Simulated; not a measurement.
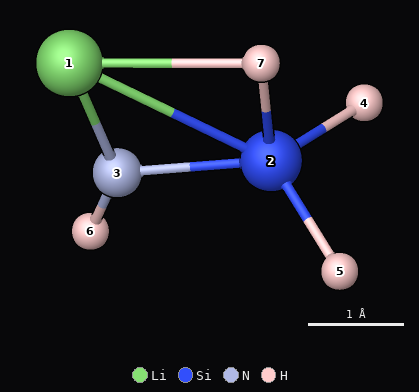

The input geometry (ball-and-stick view, seen at a tilt; atoms are numbered from 1 in the order of the input). Sticks mark near contacts. Bond lengths as drawn: H–Li 2.05 Å, H–N 1.01 Å, H–Si 1.50 to 1.54 Å, Li–N 1.76 Å, Li–Si 2.50 Å and N–Si 1.68 Å.

## Single-point calculation of LiSiNH$_{4}$

LiSiNH$_{4}$, computed with RKS r2SCAN-D4/def2-TZVPP.

The geometry comes from this level: PBE0-D4/def2-TZVP.

Input file:
```yaml
crystal:
  periodic: [false, false, false]
  atoms:
    - {symbol: Li, position_ang: [-1.899499, 0.152171, 0.615956]}
    - {symbol: Si, position_ang: [-0.002039, 0.015095, -0.998677]}
    - {symbol: N, position_ang: [-0.145913, 0.261484, 0.654031]}
    - {symbol: H, position_ang: [0.638701, -1.234309, -1.524788]}
    - {symbol: H, position_ang: [0.500184, 1.113808, -1.886909]}
    - {symbol: H, position_ang: [0.678756, 0.396838, 1.216265]}
    - {symbol: H, position_ang: [-1.489039, -0.129847, -1.369715]}
basis:
  gaussian: {orbitals: def2-TZVPP}
hamiltonian: {xc: r2scan, dispersion: d4}
```

Run as:
```bash
dft run in.yaml --threads 2 --pin off --events-out ev --progress --plain --max-ram 4352MiB
```

The program's output:
```
Functional definition: r2SCAN
  name "r2SCAN"
  cite "Furness, Kaplan, Ning, Perdew & Sun, J. Phys. Chem. Lett. 11, 8208 (2020) doi:10.1021/acs.jpclett.0c02405"
  cite "Furness, Kaplan, Ning, Perdew & Sun, J. Phys. Chem. Lett. 11, 9248 (2020) doi:10.1021/acs.jpclett.0c03077"
  parent r2scan
  parameter k0 = 0.174
  parameter k1 = 0.065
  parameter a1 = 4.9479
  exchange = r2scan_x(k0 = k0, k1 = k1, a1 = a1)
  correlation = r2scan_c
824 factors; their error is unknown
mean field evaluation 1: about -9625.2910 eV, gradient 7.8e1 eV
mean field evaluation 2: about -9542.5448 eV, gradient 1.5e2 eV
mean field evaluation 4: about -9637.3660 eV, gradient 7.1e0 eV
mean field evaluation 8: about -9637.5109 eV, gradient 1.6e-1 eV
mean field evaluation 16: about -9637.4928 eV, gradient 3.6e-5 eV
mean field -9637.49279051 eV, -354.1713275239 hartree, gradient 3.6e-5 eV, S^2 0.000000; 0 other end points of the search recorded, 0 dependent functions left out
reference -9637.49280644 eV, -354.1713281094 hartree; 14, 14 occupied and 134, 134 virtual orbitals, 824 factors
Total energy: -9637.51780859 eV, -354.1722469215 hartree
```

Key numbers:

| quantity | value |
| --- | --- |
| outcome | converged |
| total energy | −9637.5178 eV |
| mean-field energy | −9637.4928 eV |
| dispersion energy | −0.0250 eV |
| SCF solution under orbital rotations | stable |
| hardware | 2 threads of Arm Neoverse V2, 23 GiB of memory available, shared host |
| wall time | 2.5 s (CPU time 4.6 s) |
| peak memory | 0.16 GiB |
